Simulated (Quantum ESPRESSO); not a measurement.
# Angle-resolved view of trilayer ABC graphene, part 6 of 7

Wanted: the bands by layer, the work function or ionisation potential, and valence spectra of trilayer ABC graphene.

From the literature, measured:
- Work function, 3 ML region: 4.45 eV (threshold X-PEEM, erfc fit, Schottky corrected; furnace (CCS) grown on 6H-SiC(000-1), 3 ML region; local micron-scale region on SiC; graphene electron-doped by interface charge transfer; Schottky-corrected threshold). “Microscopic correlation between chemical and electronic states in epitaxial graphene on SiC(000-1)”, 2011, arxiv:1104.1359.

Quantum ESPRESSO 7.5; DFT, PBEsol, plane waves, ultrasoft GBRV pseudopotentials, scalar-relativistic.

So far, work function, upper face (eV): step 5 (planar potential and vacuum level) 4.34.

## Step 8: Maps in the surface zone

The bands are solved at chosen points on the fixed potential, and their plane-wave coefficients give each state's share by layer.

bands.in reads:

```
&control
  calculation = 'bands'
  prefix = 'pes'
  outdir = './tmp'
  pseudo_dir = './pp'
  verbosity = 'high'
/
&system
  ibrav = 0
  nat = 6
  ntyp = 1
  ecutwfc = 40.0
  ecutrho = 200.0
  occupations = 'smearing'
  nbnd = 20
  smearing = 'fd'
  degauss = 0.00367
/
&electrons
  conv_thr = 6e-09
  mixing_beta = 0.3
  electron_maxstep = 120
  mixing_mode = 'local-TF'
  diago_full_acc = .true.
/
ATOMIC_SPECIES
C 12.0110 c_pbesol_v1.2.uspp.F.UPF
CELL_PARAMETERS angstrom
 2.456057480 0.000000000 0.000000000
 -1.228028740 2.127007180 0.000000000
 0.000000000 0.000000000 21.747576000
ATOMIC_POSITIONS crystal
C 0.000000000 0.000000000 0.653904770
C 0.333333330 0.666666670 0.653880400
C 0.333333330 0.666666670 0.500026090
C 0.666666670 0.333333330 0.499973910
C 0.666666670 0.333333330 0.346119600
C 0.000000000 0.000000000 0.346095230
K_POINTS crystal
170
 0.28427370 -0.26197370 0.00000000 1
 0.34391750 -0.29179570 0.00000000 1
 0.40356140 -0.32161760 0.00000000 1
 0.46320520 -0.35143950 0.00000000 1
 -0.47715090 -0.38126150 0.00000000 1
 -0.41750700 -0.41108340 0.00000000 1
 ! [... 162 more points ...]
 -0.05964390 0.02982190 0.00000000 1
 0.00000000 0.00000000 0.00000000 1
```

On the command line:

```bash
$ OMP_NUM_THREADS=1 mpirun -n 8 pw.x -nk 8 -in bands.in > bands.out
```

Output:

```text
[banner, memory and clock lines left out]
Program PWSCF v.7.5 starts

          URL

     Atomic positions and unit cell read from directory:
     ./tmp/pes.save/

     Message from routine setup:
     using ibrav=0 with symmetry is DISCOURAGED, use correct ibrav instead

     G-vector sticks info

     bravais-lattice index     =            0
     lattice parameter (alat)  =       4.6413  a.u.
     unit-cell volume          =     766.6814 (a.u.)^3
     number of atoms/cell      =            6
     number of atomic types    =            1
     number of electrons       =        24.00
     number of Kohn-Sham states=           20
     kinetic-energy cutoff     =      40.0000  Ry
     charge density cutoff     =     200.0000  Ry
     Exchange-correlation= SLA  PW   PSX  PSC
                           (   1   4  10   8   0   0   0)

     celldm(1)=   4.641276  celldm(2)=   0.000000  celldm(3)=   0.000000
     celldm(4)=   0.000000  celldm(5)=   0.000000  celldm(6)=   0.000000

     crystal axes: (cart. coord. in units of alat)
               a(1) = (   1.000000   0.000000   0.000000 )
               a(2) = (  -0.500000   0.866025   0.000000 )
               a(3) = (   0.000000   0.000000   8.854669 )

     reciprocal axes: (cart. coord. in units 2 pi/alat)
               b(1) = (  1.000000  0.577351 -0.000000 )
               b(2) = (  0.000000  1.154701  0.000000 )
               b(3) = (  0.000000 -0.000000  0.112935 )

     PseudoPot. # 1 for C  read from file:
     ./pp/c_pbesol_v1.2.uspp.F.UPF
     Pseudo is Ultrasoft + core correction, Zval =  4.0
     Generated by new atomic code, or converted to UPF format
     Using radial grid of  721 points,  4 beta functions with:
                l(1) =   0
                l(2) =   0
                l(3) =   1
                l(4) =   1
     Q(r) pseudized with  8 coefficients,  rinner =    1.100   1.100   1.100

     atomic species   valence    mass     pseudopotential
     C                 4.00    12.01100     C ( 1.00)

     12 Sym. Ops., with inversion, found

                                    s                        frac. trans.

      isym =  1     identity

 cryst.   s( 1) = (     1          0          0      )
                  (     0          1          0      )
                  (     0          0          1      )

 cart.    s( 1) = (  1.0000000 -0.0000000  0.0000000 )
                  (  0.0000000  1.0000000  0.0000000 )
                  (  0.0000000  0.0000000  1.0000000 )

      isym =  2     180 deg rotation - cart. axis [1,0,0]

 cryst.   s( 2) = (     1          0          0      )
                  (    -1         -1          0      )
                  (     0          0         -1      )

 cart.    s( 2) = (  1.0000000  0.0000000  0.0000000 )
                  (  0.0000000 -1.0000000  0.0000000 )
                  (  0.0000000  0.0000000 -1.0000000 )

      isym =  3     120 deg rotation - cryst. axis [0,0,1]

 cryst.   s( 3) = (     0          1          0      )
                  (    -1         -1          0      )
                  (     0          0          1      )

 cart.    s( 3) = ( -0.5000000 -0.8660258  0.0000000 )
                  (  0.8660250 -0.5000000  0.0000000 )
                  (  0.0000000  0.0000000  1.0000000 )

      isym =  4     120 deg rotation - cryst. axis [0,0,-1]

 cryst.   s( 4) = (    -1         -1          0      )
                  (     1          0          0      )
                  (     0          0          1      )

 cart.    s( 4) = ( -0.5000000  0.8660258  0.0000000 )
                  ( -0.8660250 -0.5000000  0.0000000 )
                  (  0.0000000  0.0000000  1.0000000 )

      isym =  5     180 deg rotation - cryst. axis [0,1,0]

 cryst.   s( 5) = (    -1         -1          0      )
[...]
cart.    s( 5) = ( -0.5000000 -0.8660258  0.0000000 )
[...]
isym =  6     180 deg rotation - cryst. axis [1,1,0]

 cryst.   s( 6) = (     0          1          0      )
[...]
cart.    s( 6) = ( -0.5000000  0.8660258  0.0000000 )
[...]
isym =  7     inversion

 cryst.   s( 7) = (    -1          0          0      )
[...]
cart.    s( 7) = ( -1.0000000  0.0000000  0.0000000 )
[...]
isym =  8     inv. 180 deg rotation - cart. axis [1,0,0]

 cryst.   s( 8) = (    -1          0          0      )
[...]
cart.    s( 8) = ( -1.0000000 -0.0000000  0.0000000 )
[...]
isym =  9     inv. 120 deg rotation - cryst. axis [0,0,1]

 cryst.   s( 9) = (     0         -1          0      )
[...]
cart.    s( 9) = (  0.5000000  0.8660258  0.0000000 )
[...]
isym = 10     inv. 120 deg rotation - cryst. axis [0,0,-1]

 cryst.   s(10) = (     1          1          0      )
[...]
cart.    s(10) = (  0.5000000 -0.8660258  0.0000000 )
[...]
isym = 11     inv. 180 deg rotation - cryst. axis [0,1,0]

 cryst.   s(11) = (     1          1          0      )
                  (     0         -1          0      )
                  (     0          0          1      )

 cart.    s(11) = (  0.5000000  0.8660258  0.0000000 )
                  (  0.8660250 -0.5000000  0.0000000 )
                  (  0.0000000  0.0000000  1.0000000 )

      isym = 12     inv. 180 deg rotation - cryst. axis [1,1,0]

 cryst.   s(12) = (     0         -1          0      )
                  (    -1          0          0      )
                  (     0          0          1      )

 cart.    s(12) = (  0.5000000 -0.8660258  0.0000000 )
                  ( -0.8660250 -0.5000000  0.0000000 )
                  (  0.0000000  0.0000000  1.0000000 )

   Cartesian axes

     site n.     atom                  positions (alat units)
         1        C      tau(   1) = (   0.0000000   0.0000000   5.7901103  )
         2        C      tau(   2) = (  -0.0000000   0.5773500   5.7898945  )
         3        C      tau(   3) = (  -0.0000000   0.5773500   4.4275655  )
         4        C      tau(   4) = (   0.5000000   0.2886750   4.4271035  )
         5        C      tau(   5) = (   0.5000000   0.2886750   3.0647745  )
         6        C      tau(   6) = (   0.0000000   0.0000000   3.0645587  )

   Crystallographic axes

     site n.     atom                  positions (cryst. coord.)
         1        C      tau(   1) = (  0.0000000  0.0000000  0.6539048  )
         2        C      tau(   2) = (  0.3333333  0.6666667  0.6538804  )
         3        C      tau(   3) = (  0.3333333  0.6666667  0.5000261  )
         4        C      tau(   4) = (  0.6666667  0.3333333  0.4999739  )
[...]
-16.9601 -16.8619 -16.7620  -7.1211  -7.0819  -7.0415  -5.3470  -4.7214
    -4.3834  -4.3659  -4.3469  -4.0338   6.8049   7.0529   7.3520   7.5733
     7.7475   7.8449   8.7521   8.9076

          k = 0.3439-0.1384 0.0000 (  3274 PWs)   bands (ev):

   -16.3039 -16.2100 -16.1144  -8.3041  -8.2585  -8.2118  -4.9520  -4.9323
    -4.9110  -4.5784  -3.9778  -3.3228   5.9629   6.2669   6.5810   7.6915
     8.0194   8.6267   8.9476   9.0895

          k = 0.4036-0.1384 0.0000 (  3284 PWs)   bands (ev):

   -15.5334 -15.4445 -15.3542  -9.4350  -9.3835  -9.3308  -5.5753  -5.5522
    -5.5278  -3.6975  -3.1337  -2.5272   4.6674   4.9944   5.3354   8.7220
     9.0262   9.2172   9.3550   9.4534

          k = 0.4632-0.1384 0.0000 (  3287 PWs)   bands (ev):

   -14.6587 -14.5760 -14.4920 -10.4830 -10.4266 -10.3689  -6.2206  -6.1934
    -6.1651  -2.7399  -2.2348  -1.7059   3.5042   3.8236   4.1664   9.6015
     9.7183   9.8628  10.0420  10.3024

          k =-0.4772-0.7157 0.0000 (  3264 PWs)   bands (ev):

   -13.7081 -13.6344 -13.5597 -11.4091 -11.3512 -11.2917  -6.8549  -6.8237
    -6.7912  -1.7875  -1.3886  -0.9920   2.6208   2.8743   3.1590  10.1818
    10.3521  10.5359  11.2690  11.5621

          k =-0.4175-0.7157 0.0000 (  3250 PWs)   bands (ev):

   -12.9013 -12.8619 -12.8198 -11.9509 -11.9196 -11.8923  -7.4462  -7.4112
    -7.3749  -1.1077  -0.8680  -0.5900   2.2392   2.4247   2.5001  10.8712
    11.0618  11.2922  12.2397  12.4966

          k =-0.3579-0.7157 0.0000 (  3253 PWs)   bands (ev):

   -13.2673 -13.1979 -13.1276 -11.2759 -11.2226 -11.1677  -7.9548  -7.9176
    -7.8791  -1.2676  -0.8909  -0.5163   2.3671   2.5373   2.7740  11.5427
    11.6622  11.7557  12.0197  12.0512

          k =-0.2982-0.7157 0.0000 (  3243 PWs)   bands (ev):

   -13.8720 -13.7951 -13.7169 -10.2412 -10.1980 -10.1543  -8.2833  -8.2512
    -8.2177  -1.8160  -1.3410  -0.8445   2.9253   3.1525   3.3923  10.9855
    11.1182  11.4927  11.9752  12.3414

          k =-0.2386 0.4390 0.0000 (  3269 PWs)   bands (ev):

[...]
10.5243  11.0860  11.7254  11.9401

          k =-0.1789 0.4390 0.0000 (  3282 PWs)   bands (ev):

[...]
10.0185  10.6454  11.2079  11.3867

          k =-0.1193 0.4390 0.0000 (  3284 PWs)   bands (ev):

[...]
9.6125   9.8556  10.0091  10.1148

          k =-0.0596 0.4390 0.0000 (  3277 PWs)   bands (ev):

[...]
8.8861   9.0266   9.2100   9.4517

          k = 0.0000 0.4390 0.0000 (  3284 PWs)   bands (ev):

[...]
8.5494   8.6816   9.0599   9.3653

          k = 0.2843-0.0787 0.0000 (  3290 PWs)   bands (ev):

[...]
8.1243   8.3491   8.5640   8.8062

          k = 0.3439-0.0787 0.0000 (  3276 PWs)   bands (ev):

[...]
7.7091   8.3389   9.3208   9.6367

          k = 0.4036-0.0787 0.0000 (  3284 PWs)   bands (ev):

[...]
8.7535   9.3913  10.1873  10.3504

          k = 0.4632-0.0787 0.0000 (  3278 PWs)   bands (ev):

[...]
k =-0.4772-0.6561 0.0000 (  3251 PWs)   bands (ev):

[...]
k =-0.4175-0.6561 0.0000 (  3251 PWs)   bands (ev):

[...]
k =-0.3579-0.6561 0.0000 (  3237 PWs)   bands (ev):

[...]
k =-0.2982-0.6561 0.0000 (  3241 PWs)   bands (ev):

[...]
k =-0.2386-0.6561 0.0000 (  3238 PWs)   bands (ev):

[...]
k =-0.1789-0.6561 0.0000 (  3254 PWs)   bands (ev):

[...]
k =-0.1193 0.4986 0.0000 (  3272 PWs)   bands (ev):

[...]
k =-0.0596 0.4986 0.0000 (  3285 PWs)   bands (ev):

[...]
k = 0.0000 0.4986 0.0000 (  3284 PWs)   bands (ev):

[...]
k = 0.2843-0.0191 0.0000 (  3291 PWs)   bands (ev):

[...]
k = 0.3439-0.0191 0.0000 (  3279 PWs)   bands (ev):

[...]
k = 0.4036-0.0191 0.0000 (  3281 PWs)   bands (ev):

[...]
k = 0.4632-0.0191 0.0000 (  3279 PWs)   bands (ev):

[...]
k =-0.4772-0.5964 0.0000 (  3250 PWs)   bands (ev):

[...]
k =-0.4175-0.5964 0.0000 (  3238 PWs)   bands (ev):

[...]
k =-0.3579-0.5964 0.0000 (  3225 PWs)   bands (ev):

[...]
k =-0.2982-0.5964 0.0000 (  3223 PWs)   bands (ev):

[...]
k =-0.2386-0.5964 0.0000 (  3239 PWs)   bands (ev):

[...]
k =-0.1789-0.5964 0.0000 (  3250 PWs)   bands (ev):

[...]
k = 0.0000 0.5583 0.0000 (  3294 PWs)   bands (ev):

[...]
k = 0.2843 0.0406 0.0000 (  3289 PWs)   bands (ev):

[...]
k = 0.3439 0.0406 0.0000 (  3278 PWs)   bands (ev):

[...]
k = 0.4036 0.0406 0.0000 (  3278 PWs)   bands (ev):

[...]
k = 0.4632 0.0406 0.0000 (  3274 PWs)   bands (ev):

[...]
k = 0.0000-0.5368 0.0000 (  3270 PWs)   bands (ev):

[...]
k =-0.2843 0.0406 0.0000 (  3289 PWs)   bands (ev):

[...]
k = 0.2843 0.1002 0.0000 (  3296 PWs)   bands (ev):

[...]
k = 0.3439 0.1002 0.0000 (  3276 PWs)   bands (ev):

[...]
k = 0.4036 0.1002 0.0000 (  3280 PWs)   bands (ev):

[...]
k = 0.4632 0.1002 0.0000 (  3278 PWs)   bands (ev):

[...]
k = 0.0000-0.4772 0.0000 (  3286 PWs)   bands (ev):

[...]
k = 0.2843 0.1598 0.0000 (  3288 PWs)   bands (ev):

[...]
k = 0.3439 0.1598 0.0000 (  3268 PWs)   bands (ev):

[...]
k = 0.4036 0.1598 0.0000 (  3277 PWs)   bands (ev):

[...]
k = 0.4632 0.1598 0.0000 (  3283 PWs)   bands (ev):

[...]
k =-0.4772-0.4175 0.0000 (  3268 PWs)   bands (ev):

[...]
k =-0.4175-0.4175 0.0000 (  3248 PWs)   bands (ev):

[...]
k =-0.3579-0.4175 0.0000 (  3256 PWs)   bands (ev):

[...]
k =-0.2982-0.4175 0.0000 (  3248 PWs)   bands (ev):

[...]
k =-0.2386-0.4175 0.0000 (  3281 PWs)   bands (ev):

[...]
10.1416  10.7588  11.4013  11.8202

          k =-0.1789-0.4175 0.0000 (  3276 PWs)   bands (ev):

[...]
9.6045  10.2456  10.9695  11.3031

          k =-0.1193-0.4175 0.0000 (  3284 PWs)   bands (ev):

[...]
9.2082   9.8056   9.9146  10.0678

          k =-0.0596-0.4175 0.0000 (  3280 PWs)   bands (ev):

[...]
8.8299   8.9653   9.0874   9.1657

          k = 0.0000-0.4175 0.0000 (  3274 PWs)   bands (ev):

   -15.6648 -15.5751 -15.4838  -9.4790  -9.4262  -9.3722  -5.0579  -5.0392
    -5.0192  -3.8546  -3.2866  -2.6749   4.7413   5.0945   5.4618   8.4557
     8.4951   8.6609   8.8103   8.9565

          k = 0.2843 0.2195 0.0000 (  3270 PWs)   bands (ev):

   -16.4512 -16.3562 -16.2597  -8.0518  -8.0076  -7.9623  -4.8400  -4.8207
    -4.7999  -4.7494  -4.1428  -3.4798   6.2456   6.5409   6.8471   7.4942
     7.8234   8.4344   8.9340   9.0744

          k = 0.3439 0.2195 0.0000 (  3270 PWs)   bands (ev):

   -15.8003 -15.7096 -15.6175  -9.2514  -9.1999  -9.1472  -5.0280  -5.0094
    -4.9890  -4.0058  -3.4301  -2.8080   4.9794   5.3254   5.6843   8.3327
     8.5286   8.6678   8.7925   8.8608

          k = 0.4036 0.2195 0.0000 (  3281 PWs)   bands (ev):

   -15.0381 -14.9527 -14.8659 -10.4003 -10.3428 -10.2841  -5.2706  -5.2516
    -5.2310  -3.1740  -2.6492  -2.0957   3.7875   4.1534   4.5380   8.4090
     8.5380   8.6742   9.4564   9.7917

          k = 0.4632 0.2195 0.0000 (  3286 PWs)   bands (ev):

[... further rows ...]
```

The job ended after 19 s (8 MPI ranks of Arm Neoverse V2, shared host; 2.5 min of CPU time).

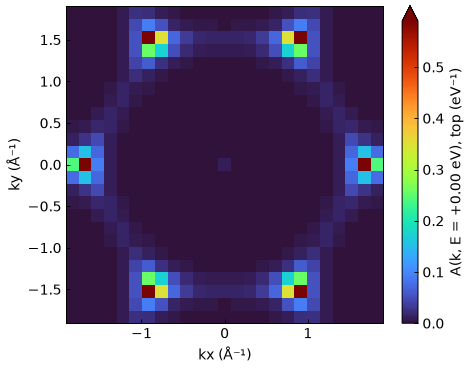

A(k, E = +0.00 eV), top over kx and ky. Zero: Fermi level; centre [0, 0, 0]; axes [1, 0, 0], [0, 1, 0].

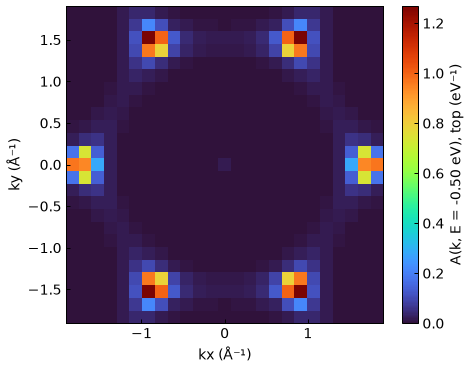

A(k, E = -0.50 eV), top over kx and ky. Zero: Fermi level; centre [0, 0, 0]; axes [1, 0, 0], [0, 1, 0].

Levels are drawn here with a half width of 0.15 eV, so heights of A(k,E) don't compare between steps with other widths.

In the map at +0.00 eV the intensity peaks 1.68 Å⁻¹ from the map's centre (the map runs past the first zone), and 0 % of the points pass 30 % of that peak; the grid step of 0.15 Å⁻¹ is coarse against sharp contours.

(Part 6 of 7 ends here.)

[Logs are printed without paths, hosts, clocks, repeated set-up lines and the standing remarks that a program may print on its own settings, such as how far it seeks lower states.]

[Hosts, paths, dates, database ids (printed as entryN), source tags and the programs' standing remarks are cut or masked in the printed files.]

[Maps of the electrostatic potential energy from the unnamed code leave out the sawtooth potential of an applied field or a dipole correction, so their vacuum need not be flat; work functions include it.]
